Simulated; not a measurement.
# Magnetic order in a calculation of VAu₄

VAu₄ in the tetragonal space group I4/m. Collinear spins, PBEsol. Red arrows stand for moments up, blue ones for moments down; the arrows' direction in space is only a way to draw them. Other atoms are drawn small. Thin lines mark a cell that repeats in the calculation.

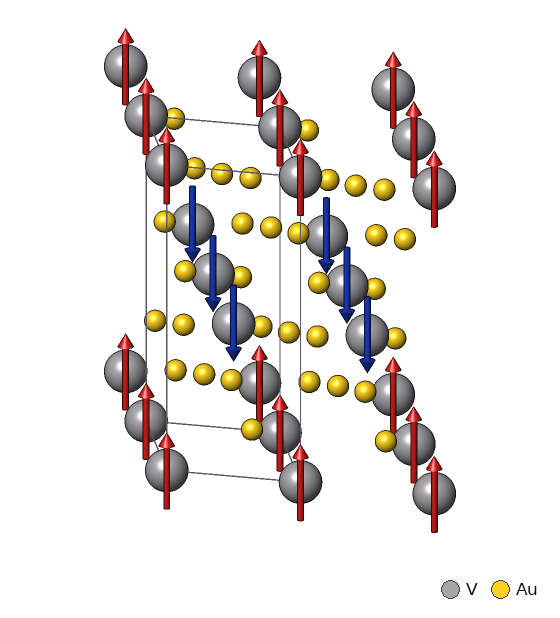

The V atoms carry 2.04 μB each, as the program attributes them to the atoms. Counted once each, as many moments point up as down, so the order is antiferromagnetic; the picture shows some atoms more than once. Seen from any one V atom, both V at 4.03 Å are parallel; of the 8 V at 5.01 Å, 4 are parallel and 4 antiparallel; all four V at 6.49 Å are antiparallel. One run doesn't tell whether another order has a lower energy.

Cost of the run (SCF, PBEsol, spin-polarised, VAu4, 10 atoms, k-mesh 12×12×6, cutoff 420 eV): 1.8 min of wall time on 4 threads of Arm Neoverse V2, shared host.
